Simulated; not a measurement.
# ZnSn2N3: what a guessed cell relaxes into, part 2 of 3

The task: take a trial cell of ZnSn2N3 to zero force and stress.

DFT PBE, scalar-relativistic, plane waves, PAW. Earlier steps stand in the parts before.

## 3. Coarse relaxation

input.yaml

```yaml
crystal:
  lattice:
    - [2.61260172, -4.71929581, 0.0]
    - [2.61260172, 4.71929581, 0.0]
    - [0.0, 0.0, 4.36049745]
  atoms:
    - { symbol: Zn, position: [0.0, 0.0, 0.0] }
    - { symbol: Sn, position: [0.5, 0.0, 0.5] }
    - { symbol: Sn, position: [0.0, 0.5, 0.5] }
    - { symbol: "N", position: [0.5, 0.5, 0.5] }
    - { symbol: "N", position: [0.66787899, 0.33212101, 0.0] }
    - { symbol: "N", position: [0.33212101, 0.66787899, 0.0] }
basis:
  ecutwfc: 420
kpoints:
  mp_grid: { grid: [4, 4, 4] }
hamiltonian:
  xc: pbe
scf:
  occupations: { method: gaussian, width: 0.1 }
  lower_state_search: "off"
output:
  forces: true
  stress: true
  eigenvalues: true
relax:
  adjacent_minimum: "off"
  f_tol: 0.04
  max_steps: 70
  cell: { stress_tol: 0.4 }
```

Command:

```
> dft run input.yaml --threads 1 --pin off --max-ram 2560MiB --backend cpu --events-out ev --progress --plain --runs-dir out
```

Output:

```text
Warning: RAYON_NUM_THREADS=1 ignored (pool sized by the plan → 1); use --threads N
Engine: dft, x86_64-unknown-linux-gnu
Pseudopotentials: kind: paw
Pseudopotential: Zn, paw, valence charge 12, recommended cutoff 420 eV (normal), Zn.paw
Pseudopotential: Sn, paw, valence charge 14, recommended cutoff 420 eV (normal), Sn.paw
Pseudopotential: N, paw, valence charge 5, recommended cutoff 420 eV (normal), N.paw
Functional definition: PBE
  parameter kappa = 0.804
  parameter beta = 0.06672455060314922
  exchange = pbe_x(kappa = kappa, mu = beta*pi^2/3)
  correlation = pbe_c(beta = beta)
Crystal: 6 atoms, lattice volume = 107.527 Å³
Basis set: ecut = 420 eV, 2109 PW (Γ), exchange–correlation on 80×80×60 points (8 copies of the dense FFT grid, shifted against one another)
Bands: 34, of which v1, the nominal top of the filled ones, is band 28 counted from 1 (27 counted from 0)
Symmetry: 8 space group operations
Space group: Cmmm (ITA 65), of the structure as read, at distance tolerance 4.8e-5 Å
k-points: 21 of 64
Non-local potential: Zn, projectors of the file, l = 0: 2, l = 1: 2, l = 2: 3, l = 3: 1
Non-local potential: Sn, projectors of the file, l = 0: 2, l = 1: 2, l = 2: 2, l = 3: 2
Non-local potential: N, projectors of the file, l = 0: 2, l = 1: 2, l = 2: 1
PAW form: soft (Blöchl's): semilocal exchange-correlation on the pseudo side does not see the compensation charge
PAW one-centre angular grid: Zn, 590 points (default); XC on 64 Gauss nodes
PAW one-centre angular grid: Sn, 590 points (default); XC on 64 Gauss nodes
PAW one-centre angular grid: N, 110 points (default); XC on 64 Gauss nodes
Initial density: superposition of atomic densities (neutral atoms: chi_scale 0, normalization atom), corrected by the library's trained network
Initial wavefunctions: pseudopotential atomic-orbital guess
Functional: x = pbe(κ = 0.804, μ = 0.2195149727645171), c = pbe(β = 0.06672455060314922)
SCF iter   1: F=—  HF=-16506.682593 eV  |F-HF|=—  |Δ(HF+E_count)|=         —  Δρ=6.03e-3  dr2=2.86e-2  ethr=1.77e-3  ⟨swp⟩=6.2  Hψ=3050  notcnv=0
preconditioner: auto → Kerker (q_TF=auto, 2.440 Å⁻¹)  [metal: Δε(μ)=0.003 eV  Ē_g=13.562 eV  σ=0.100 eV  W_gap=0.02  n_scr=26 (ndim 8)  ℏωp=26.6 eV  f_vac=0.000  D(μ)=7.85/eV (n_scr^D=78)]
SCF iter   2: F=—  HF=-16506.680452 eV  |F-HF|=—  |Δ(HF+E_count)|=   2.14e-3  Δρ=2.91e-3  dr2=9.35e-3  ethr=5.20e-5  ⟨swp⟩=1.6  Hψ=916  notcnv=0
SCF iter   3: F=—  HF=-16506.678959 eV  |F-HF|=—  |Δ(HF+E_count)|=   1.49e-3  Δρ=6.55e-4  dr2=6.32e-4  ethr=1.70e-5  ⟨swp⟩=2.1  Hψ=937  notcnv=0
SCF iter   4: F=—  HF=-16506.678887 eV  |F-HF|=—  |Δ(HF+E_count)|=   7.13e-5  Δρ=1.91e-4  dr2=5.05e-5  ethr=1.15e-6  ⟨swp⟩=2.2  Hψ=971  notcnv=0
SCF iter   5: F=—  HF=-16506.678866 eV  |F-HF|=—  |Δ(HF+E_count)|=   2.11e-5  Δρ=7.08e-5  dr2=4.35e-6  ethr=9.19e-8  ⟨swp⟩=2.0  Hψ=996  notcnv=0
SCF iter   6: F=—  HF=-16506.678867 eV  |F-HF|=—  |Δ(HF+E_count)|=   1.03e-6  Δρ=5.97e-5  dr2=2.83e-6  ethr=7.91e-9  ⟨swp⟩=2.0  Hψ=983  notcnv=0
SCF iter   7: F=—  HF=-16506.678866 eV  |F-HF|=—  |Δ(HF+E_count)|=   1.46e-6  Δρ=1.43e-5  dr2=2.15e-7  ethr=5.15e-9  ⟨swp⟩=2.0  Hψ=915  notcnv=0
SCF iter   8: F=-16506.678866 eV  HF=-16506.678866 eV  |F-HF|=4.81e-9  |Δ(HF+E_count)|=   7.19e-8  Δρ=3.57e-6  dr2=2.10e-8  ethr=1.82e-10  ⟨swp⟩=7.4  Hψ=2817  notcnv=0
SCF 1 converged in 8 iterations: F = -16506.678866 eV  dr2 = 2.10e-8
relax step   1: F+E_penalty+E_count = -16506.67886596 eV  Δ(F+E_penalty+E_count) = +0.000e0 eV  max|allowed force component| = 1.124e-1 eV/Å  Δτ_max = 0.0000 Å  P = -7.451 GPa  Ω = 107.527 Å³  (8 SCF iters, dr2 threshold 1.00e-7 eV, accepted)
Crystal: 6 atoms, lattice volume = 99.810 Å³
Basis set: ecut = 420 eV, 1939 PW (Γ), exchange–correlation on 80×80×60 points (8 copies of the dense FFT grid, shifted against one another)
Initial density: handed on by an earlier stage of this run
Initial wavefunctions: those handed on with the density
iter 1 solved again at ethr=4.99e-4 eV; its pass at ethr=3.10e-3 eV (dr2=2.74e-1 eV) is discarded
SCF iter   1: F=—  HF=-16507.769716 eV  |F-HF|=—  |Δ(HF+E_count)|=         —  Δρ=1.50e-2  dr2=2.74e-1  ethr=4.99e-4  ⟨swp⟩=1.1  Hψ=4109  notcnv=0
preconditioner: auto → Kerker (q_TF=auto, 2.470 Å⁻¹)  [metal: Δε(μ)=0.027 eV  Ē_g=13.790 eV  σ=0.100 eV  W_gap=0.15  n_scr=26 (ndim 8)  ℏωp=27.6 eV  f_vac=0.000  D(μ)=6.26/eV (n_scr^D=70)]
SCF iter   2: F=—  HF=-16507.745045 eV  |F-HF|=—  |Δ(HF+E_count)|=   2.47e-2  Δρ=7.56e-3  dr2=8.57e-2  ethr=4.99e-4  ⟨swp⟩=1.1  Hψ=716  notcnv=0
SCF iter   3: F=—  HF=-16507.734570 eV  |F-HF|=—  |Δ(HF+E_count)|=   1.05e-2  Δρ=1.63e-3  dr2=4.30e-3  ethr=1.56e-4  ⟨swp⟩=1.3  Hψ=750  notcnv=0
SCF iter   4: F=—  HF=-16507.734184 eV  |F-HF|=—  |Δ(HF+E_count)|=   3.87e-4  Δρ=1.37e-3  dr2=1.57e-3  ethr=7.82e-6  ⟨swp⟩=3.0  Hψ=1029  notcnv=0
SCF iter   5: F=—  HF=-16507.733438 eV  |F-HF|=—  |Δ(HF+E_count)|=   7.45e-4  Δρ=4.38e-4  dr2=1.44e-4  ethr=2.85e-6  ⟨swp⟩=2.1  Hψ=1094  notcnv=0
SCF iter   6: F=—  HF=-16507.733487 eV  |F-HF|=—  |Δ(HF+E_count)|=   4.84e-5  Δρ=1.69e-4  dr2=3.58e-5  ethr=2.62e-7  ⟨swp⟩=2.0  Hψ=1060  notcnv=0
SCF iter   7: F=—  HF=-16507.733486 eV  |F-HF|=—  |Δ(HF+E_count)|=   4.30e-7  Δρ=3.47e-5  dr2=1.91e-6  ethr=6.50e-8  ⟨swp⟩=2.3  Hψ=996  notcnv=0
SCF iter   8: F=-16507.733486 eV  HF=-16507.733487 eV  |F-HF|=3.23e-7  |Δ(HF+E_count)|=   2.06e-7  Δρ=1.83e-5  dr2=5.22e-7  ethr=1.09e-9  ⟨swp⟩=8.5  Hψ=3618  notcnv=0
SCF 2 converged in 8 iterations: F = -16507.733486 eV  dr2 = 5.22e-7
relax step   2: F+E_penalty+E_count = -16507.73348632 eV  Δ(F+E_penalty+E_count) = -1.055e0 eV  max|allowed force component| = 3.175e-1 eV/Å  Δτ_max = 0.0043 Å  P = -5.860 GPa  Ω = 99.810 Å³  energy of the carried Pulay correction = +1.447e-2 eV  (8 SCF iters, dr2 threshold 6.00e-7 eV, accepted)
Crystal: 6 atoms, lattice volume = 93.786 Å³
Basis set: ecut = 420 eV, 1855 PW (Γ), exchange–correlation on 80×80×60 points (8 copies of the dense FFT grid, shifted against one another)
iter 1 solved again at ethr=4.09e-4 eV; its pass at ethr=3.10e-3 eV (dr2=2.25e-1 eV) is discarded
SCF iter   1: F=—  HF=-16508.819451 eV  |F-HF|=—  |Δ(HF+E_count)|=         —  Δρ=1.51e-2  dr2=2.26e-1  ethr=4.09e-4  ⟨swp⟩=1.7  Hψ=4492  notcnv=0
preconditioner: auto → Kerker (q_TF=auto, 2.496 Å⁻¹)  [metal: Δε(μ)=0.025 eV  Ē_g=14.016 eV  σ=0.100 eV  W_gap=0.14  n_scr=26 (ndim 8)  ℏωp=28.4 eV  f_vac=0.000  D(μ)=5.39/eV (n_scr^D=54)]
SCF iter   2: F=—  HF=-16508.792286 eV  |F-HF|=—  |Δ(HF+E_count)|=   2.72e-2  Δρ=7.98e-3  dr2=7.47e-2  ethr=4.09e-4  ⟨swp⟩=1.9  Hψ=846  notcnv=0
SCF iter   3: F=—  HF=-16508.782361 eV  |F-HF|=—  |Δ(HF+E_count)|=   9.92e-3  Δρ=2.40e-3  dr2=6.31e-3  ethr=1.36e-4  ⟨swp⟩=2.0  Hψ=1165  notcnv=0
SCF iter   4: F=—  HF=-16508.780330 eV  |F-HF|=—  |Δ(HF+E_count)|=   2.03e-3  Δρ=1.29e-3  dr2=1.90e-3  ethr=1.15e-5  ⟨swp⟩=3.0  Hψ=1187  notcnv=0  defer=1
SCF iter   5: F=—  HF=-16508.780037 eV  |F-HF|=—  |Δ(HF+E_count)|=   2.93e-4  Δρ=4.70e-4  dr2=3.43e-4  ethr=3.45e-6  ⟨swp⟩=2.0  Hψ=1017  notcnv=0  defer=1
SCF iter   6: F=—  HF=-16508.779970 eV  |F-HF|=—  |Δ(HF+E_count)|=   6.74e-5  Δρ=1.54e-4  dr2=3.98e-5  ethr=6.23e-7  ⟨swp⟩=2.0  Hψ=1032  notcnv=0  defer=1
SCF iter   7: F=—  HF=-16508.779963 eV  |F-HF|=—  |Δ(HF+E_count)|=   6.10e-6  Δρ=3.68e-5  dr2=3.08e-6  ethr=7.24e-8  ⟨swp⟩=2.0  Hψ=1055  notcnv=0  defer=1
SCF iter   8: F=-16508.779963 eV  HF=-16508.779963 eV  |F-HF|=7.00e-8  |Δ(HF+E_count)|=   1.75e-7  Δρ=1.41e-5  dr2=2.47e-7  ethr=1.09e-9  ⟨swp⟩=10.5  Hψ=4194  notcnv=0
SCF 3 converged in 8 iterations: F = -16508.779963 eV  dr2 = 2.47e-7
relax step   3: F+E_penalty+E_count = -16508.77996317 eV  Δ(F+E_penalty+E_count) = -1.046e0 eV  max|allowed force component| = 6.974e-1 eV/Å  Δτ_max = 0.0522 Å  P = -4.180 GPa  Ω = 93.786 Å³  energy of the carried Pulay correction = +2.654e-2 eV  (8 SCF iters, dr2 threshold 6.00e-7 eV, accepted)
[... from here on, the SCF cycles and remarks between the steps are left out ...]
relax step   4: F+E_penalty+E_count = -16509.74698108 eV  Δ(F+E_penalty+E_count) = -9.670e-1 eV  max|allowed force component| = 1.347e0 eV/Å  Δτ_max = 0.1258 Å  P = -0.432 GPa  Ω = 88.229 Å³  energy of the carried Pulay correction = +3.834e-2 eV  (9 SCF iters, dr2 threshold 6.00e-7 eV, accepted)
relax step   5: F+E_penalty+E_count = -16510.75618836 eV  Δ(F+E_penalty+E_count) = -1.009e0 eV  max|allowed force component| = 2.430e0 eV/Å  Δτ_max = 0.1955 Å  P = +1.756 GPa  Ω = 85.995 Å³  energy of the carried Pulay correction = +4.327e-2 eV  (9 SCF iters, dr2 threshold 6.00e-7 eV, accepted)
relax step   6: F+E_penalty+E_count = -16511.79390333 eV  Δ(F+E_penalty+E_count) = -1.038e0 eV  max|allowed force component| = 2.696e0 eV/Å  Δτ_max = 0.1950 Å  P = +2.935 GPa  Ω = 85.140 Å³  energy of the carried Pulay correction = +4.519e-2 eV  (8 SCF iters, dr2 threshold 6.00e-7 eV, accepted)
relax step   7: F+E_penalty+E_count = -16512.64086053 eV  Δ(F+E_penalty+E_count) = -8.470e-1 eV  max|allowed force component| = 1.834e0 eV/Å  Δτ_max = 0.1950 Å  P = +3.176 GPa  Ω = 86.153 Å³  energy of the carried Pulay correction = +4.292e-2 eV  (9 SCF iters, dr2 threshold 6.00e-7 eV, accepted)
relax step   8: F+E_penalty+E_count = -16513.18733471 eV  Δ(F+E_penalty+E_count) = -5.465e-1 eV  max|allowed force component| = 9.195e-1 eV/Å  Δτ_max = 0.2000 Å  P = +1.783 GPa  Ω = 88.676 Å³  energy of the carried Pulay correction = +3.736e-2 eV  (8 SCF iters, dr2 threshold 6.00e-7 eV, accepted)
relax step   9: F+E_penalty+E_count = -16513.46718440 eV  Δ(F+E_penalty+E_count) = -2.798e-1 eV  max|allowed force component| = 4.391e-1 eV/Å  Δτ_max = 0.1853 Å  P = +2.400 GPa  Ω = 90.525 Å³  energy of the carried Pulay correction = +3.338e-2 eV  (8 SCF iters, dr2 threshold 6.00e-7 eV, accepted)
relax step  10: F+E_penalty+E_count = -16513.48379768 eV  Δ(F+E_penalty+E_count) = -1.661e-2 eV  max|allowed force component| = 2.954e-1 eV/Å  Δτ_max = 0.0416 Å  P = -2.279 GPa  Ω = 95.019 Å³  energy of the carried Pulay correction = +2.401e-2 eV  (8 SCF iters, dr2 threshold 6.00e-7 eV, accepted)
relax step  11: F+E_penalty+E_count = -16513.53097140 eV  Δ(F+E_penalty+E_count) = -4.717e-2 eV  max|allowed force component| = 2.594e-2 eV/Å  Δτ_max = 0.0135 Å  P = -0.569 GPa  Ω = 93.209 Å³  energy of the carried Pulay correction = +2.773e-2 eV  (7 SCF iters, dr2 threshold 6.00e-7 eV, accepted)
relax step  12: F+E_penalty+E_count = -16513.53822099 eV  Δ(F+E_penalty+E_count) = -7.250e-3 eV  max|allowed force component| = 2.019e-2 eV/Å  Δτ_max = 0.0061 Å  P = -0.165 GPa  Ω = 92.912 Å³  energy of the carried Pulay correction = +2.835e-2 eV  (6 SCF iters, dr2 threshold 6.00e-7 eV, accepted)
relax step  13: F+E_penalty+E_count = -16513.54039183 eV  Δ(F+E_penalty+E_count) = -2.171e-3 eV  max|allowed force component| = 5.102e-3 eV/Å  Δτ_max = 0.0068 Å  P = +0.012 GPa  Ω = 92.838 Å³  energy of the carried Pulay correction = +2.851e-2 eV  (6 SCF iters, dr2 threshold 6.00e-7 eV, accepted)
relax step  14: F+E_penalty+E_count = -16513.58949830 eV  Δ(F+E_penalty+E_count) = -4.911e-2 eV  max|allowed force component| = 3.855e-3 eV/Å  Δτ_max = 0.0000 Å  P = +0.553 GPa  Ω = 92.838 Å³  stress off target by 1.76e0 GPa  SCF on the basis re-selected at this cell (its energy is not comparable with the rows above)  (6 SCF iters)
relax step  15: F+E_penalty+E_count = -16513.59266821 eV  Δ(F+E_penalty+E_count) = -3.170e-3 eV  max|allowed force component| = 1.185e-2 eV/Å  Δτ_max = 0.0027 Å  P = -0.005 GPa  Ω = 93.361 Å³  energy of the carried Pulay correction = -1.265e-3 eV  (6 SCF iters, dr2 threshold 6.00e-7 eV, accepted)
iter 1 solved again at ethr=5.17e-7 eV; its pass at ethr=3.10e-3 eV (dr2=2.84e-4 eV) is discarded
SCF iter   1: F=—  HF=-16513.593658 eV  |F-HF|=—  |Δ(HF+E_count)|=         —  Δρ=1.15e-4  dr2=4.51e-7  ethr=5.17e-7  ⟨swp⟩=3.0  Hψ=4707  notcnv=0
eigensolver tolerance schedule: the retry pair's looser diagonalisation over-reported the residual by 628.36 of it (diagonalisation noise at 0.12 of the residual, at the tolerance the schedule requests for it); recorded, not acted on — ethr = c·dr2/N_el stays at c = 1.0e-1
preconditioner: auto → Resta (q_TF=auto, 2.498 Å⁻¹)  ε∞=4.4  [insulator: Δε(μ)=0.177 eV  Ē_g=15.357 eV  σ=0.100 eV  W_gap=0.64  n_scr=26 (ndim 8)  ℏωp=28.5 eV  f_vac=0.003  D(μ)=0.68/eV (n_scr^D=0)  ε∞_Penn≈4.4]
SCF iter   2: F=—  HF=-16513.593759 eV  |F-HF|=—  |Δ(HF+E_count)|=   1.01e-4  Δρ=5.83e-5  dr2=1.28e-7  ethr=8.21e-10  ⟨swp⟩=2.8  Hψ=1356  notcnv=0
SCF iter   3: F=—  HF=-16513.593793 eV  |F-HF|=—  |Δ(HF+E_count)|=   3.35e-5  Δρ=5.90e-6  dr2=9.00e-9  ethr=2.32e-10  ⟨swp⟩=2.0  Hψ=1082  notcnv=0
iter 4 did not close the SCF: its close was put off for the readings that it lacked (scf_convergence_deferred on its scf_iter line)
SCF iter   4: F=-16513.593793 eV  HF=-16513.593793 eV  |F-HF|=6.16e-9  |Δ(HF+E_count)|=   2.01e-7  Δρ=1.89e-6  dr2=2.01e-9  ethr=1.64e-11  ⟨swp⟩=2.0  Hψ=985  notcnv=0
iter 5 did not close the SCF: its close was put off for the readings that it lacked (scf_convergence_deferred on its scf_iter line)
SCF iter   5: F=-16513.593793 eV  HF=-16513.593793 eV  |F-HF|=9.20e-10  |Δ(HF+E_count)|=   6.32e-9  Δρ=7.31e-7  dr2=3.72e-10  ethr=3.65e-12  ⟨swp⟩=2.0  Hψ=1008  notcnv=0
SCF iter   6: F=-16513.593793 eV  HF=-16513.593793 eV  |F-HF|=1.96e-10  |Δ(HF+E_count)|=  8.95e-10  Δρ=3.11e-7  dr2=8.83e-11  ethr=1.00e-12  ⟨swp⟩=2.3  Hψ=2039  notcnv=0
SCF 16 converged in 6 iterations: F = -16513.593793 eV  dr2 = 8.83e-11
relax step  16: F+E_penalty+E_count = -16513.59379311 eV  Δ(F+E_penalty+E_count) = -1.125e-3 eV  max|allowed force component| = 1.167e-2 eV/Å  Δτ_max = 0.0000 Å  P = +0.011 GPa  Ω = 93.361 Å³  stress off target by 1.07e-1 GPa  SCF on the basis re-selected at this cell (its energy is not comparable with the rows above)  (6 SCF iters)
basis re-selected at this cell: Δ(F+E_penalty+E_count) = -1.125e-3 eV, ΔP = +0.016 GPa vs the last step (what re-selecting the basis moved, of the pressure what is left beyond the Pulay correction that the steps carried, after the strain that the cell walked since its last selection, with what the two solves' SCF thresholds leave and, on support functions, any second-order correction that the steps lacked; it is no measure of the basis error at this ecutwfc). This SCF's stress stands 1.07e-1 GPa from its target on what of the cell is left free (relax.cell.stress_tol is 4.00e-1 GPa) and its largest allowed force component is 1.17e-2 eV/Å (relax.f_tol is 4.00e-2 eV/Å): within both
SCF converged after 6 iterations
Free energy (F): -16513.593793 eV
Harris-Foulkes:  -16513.593793 eV  (|F-HF|=1.96e-10)
Internal energy: -16513.590395 eV  (E = F + TS)
E sigma→0 (E₀):  -16513.592094 eV
Entropy (-TS):   -0.003398 eV (-0.566 meV/atom)
Fermi energy:    9.626050 eV
--- Per-component energies (eV) ---
  E_band       = -138.173553
  E_kinetic    = 880.396304
  E_local      = -4182.271413  (includes V_loc(G=0)·N_el)
  E_nonlocal   = 686.044234
  E_hartree    = 2052.334370
  E_xc         = -1078.409278
  E_vxc        = -467.719208  (∫ρ·V_xc dr)
  E_paw        = -10478.888411  (= ΣΔE_a)
  E_vpaw       = -1159.292546  (= ΣTr[D̂ρ^β])
  E_aug_tail   = -0.000106  (compensation charges beyond the density's cutoff)
  E_ewald      = -4392.796096
  E_smearing   = -0.003398  (= −TS)
  E_closure    = -0.000000  (closes the sum)
  Σ components = -16513.593793   (vs F -16513.593793, Δ=0.00e0)
--- Forces (eV/Å), atoms counted from 1 ---
  atom   1  Zn    -0.00000000     0.00000000     0.00000000
  atom   2  Sn     0.00000000     0.00000000     0.00000000
  atom   3  Sn     0.00000000     0.00000000     0.00000000
  atom   4  N      0.00000000     0.00000000     0.00000000
  atom   5  N      0.00000000     0.01166882     0.00000000
  atom   6  N      0.00000000    -0.01166882     0.00000000
  max |Σ_I F_I| component: 1.22e-29 eV/Å
--- Stress (GPa, compression-positive) ---
       -0.071670       0.000000       0.000000
        0.000000       0.106551       0.000000
        0.000000       0.000000      -0.001083
  P = ⅓ Tr σ = 0.0113 GPa (0.113 kbar)
--- Band table (eV; the first three rows and the last of 21) ---
  k-point 0: bands = ["-12.2745", "-12.1355", "-12.1323", "-12.1179", "-12.0735", "-12.0056", "-11.9705", "-11.9615", "-11.9068", "-11.8962", "-6.7002", "-5.2379", "-2.5318", "0.8685", "1.3315", "1.8862", "2.0135", "2.1312", "2.9646", "4.4730", "4.7788", "5.2918", "5.5092", "6.2736", "7.3994", "7.6071", "8.3638", "9.8999", "11.0216", "11.9099", "12.8586", "13.1883", "15.2325", "15.4187"]
  k-point 1: bands = ["-12.2622", "-12.2374", "-12.1209", "-12.0431", "-12.0360", "-12.0279", "-11.9933", "-11.9497", "-11.9294", "-11.8771", "-6.3636", "-4.7275", "-2.5821", "1.2367", "1.2492", "1.6747", "2.0614", "2.0682", "2.6700", "3.2757", "4.6341", "5.1936", "5.8280", "6.1799", "7.6366", "8.1102", "8.5056", "8.6756", "9.7732", "12.4651", "13.0035", "13.5185", "14.5447", "15.3929"]
  k-point 2: bands = ["-12.3367", "-12.2501", "-12.1133", "-12.0671", "-12.0154", "-12.0017", "-11.9616", "-11.9507", "-11.9363", "-11.8395", "-5.9161", "-4.1231", "-2.7606", "0.8807", "1.2984", "1.6014", "1.6911", "1.9997", "2.1721", "3.9039", "4.4796", "5.6702", "5.7805", "6.4269", "7.1882", "7.3550", "7.5068", "8.1681", "10.9316", "11.8565", "12.7601", "13.5085", "13.6855", "14.2882"]
  k-point 20: bands = ["-12.3469", "-12.2474", "-12.1063", "-12.0658", "-12.0194", "-12.0066", "-11.9497", "-11.9494", "-11.9443", "-11.8399", "-5.3980", "-4.7894", "-2.5048", "-0.1216", "1.9229", "1.9423", "2.0846", "2.1699", "2.4643", "2.7865", "3.5359", "4.8532", "5.2508", "6.2321", "8.1584", "8.6872", "8.9757", "9.2021", "10.0335", "12.9787", "13.0682", "13.3202", "14.4715", "14.8314"]
--- Relaxed structure (14 steps of the walk, 14 accepted, 2 SCFs on fresh bases) ---
  F+E_penalty+E_count = -16513.59379311 eV   max|allowed force component| = 1.167e-2 eV/Å   (the final SCF, on the basis selected at the relaxed cell)
  cell:  # Å, volume = 93.3611 Å³
    - [3.0565665861575964, -4.423814898144748, 0.0]
    - [3.0565665861575964, 4.423814898144748, 0.0]
    - [0.0, 0.0, 3.4522741412542226]
  atoms:
    - { symbol: Zn, position: [1.2252700020067945e-19, -1.2252700020067936e-19, 0.0] }
    - { symbol: Sn, position: [0.5, 0.0, 0.5] }
    - { symbol: Sn, position: [0.0, 0.5, 0.5] }
    - { symbol: N, position: [0.5, 0.5, 0.5] }
    - { symbol: N, position: [0.7941170695067663, 0.20588293049323375, 0.0] }
    - { symbol: N, position: [0.20588293049323375, 0.7941170695067663, 0.0] }
```

Run time: 96 s. Hardware: 1 thread of Intel Xeon at 2.70GHz, shared host; peak memory 0.45 GiB.

Step by step:

```
step  energy from step 1 (eV/cell)  largest force component (eV/Å)  pressure (GPa)  volume (Å³)
   1                        0.0000                          0.1124           -7.45       107.53
   2                       -1.0546                          0.3175           -5.86        99.81
   3                       -2.1011                          0.6974           -4.18        93.79
   4                       -3.0681                          1.3467           -0.43        88.23
   5                       -4.0773                          2.4299            1.76        85.99
   6                       -5.1150                          2.6957            2.93        85.14
   7                       -5.9620                          1.8343            3.18        86.15
   8                       -6.5085                          0.9195            1.78        88.68
   9                       -6.7883                          0.4391            2.40        90.52
  10                       -6.8049                          0.2954           -2.28        95.02
  11                       -6.8521                          0.0259           -0.57        93.21
  12                       -6.8594                          0.0202           -0.16        92.91
  13                       -6.8615                          0.0051            0.01        92.84
  14                       -6.9106                          0.0039            0.55        92.84
  15                       -6.9138                          0.0118            0.00        93.36
  16                       -6.9149                          0.0117            0.01        93.36
```

Step 1 is the start. Steps 14, 16 each repeat the geometry before them on a plane-wave basis chosen anew, so the energy can jump there without any move.

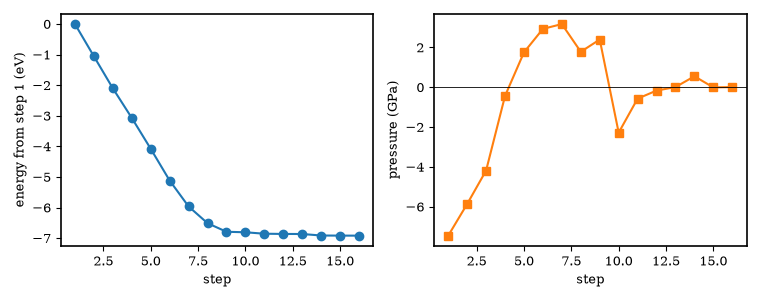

Energy and pressure along the relaxation.

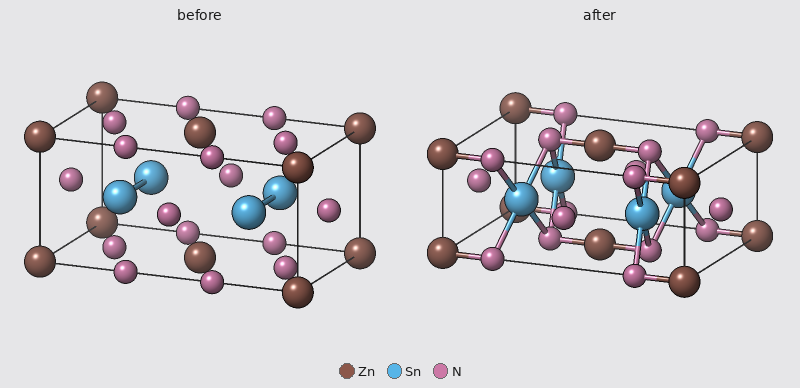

The structure before (left) and after (right) the relaxation, drawn at the same scale.

Lengths and angles in the start's conventional setting:

|  | before | after | change |
| --- | --- | --- | --- |
| a (Å) | 5.225 | 6.113 | +17.0 % |
| b (Å) | 9.439 | 8.848 | -6.3 % |
| c (Å) | 4.360 | 3.452 | -20.8 % |
| volume (Å³/atom) | 17.92 | 15.56 | -13.2 % |
| shortest distance (Å) | 2.613 | 1.822 | -30.3 % |
| space group (0.01 Å) | Cmmm | Cmmm | same |

Forces and stress were held to the start's 8 operations: a distortion of lower symmetry was not tested.

[end of part 2 of 3]
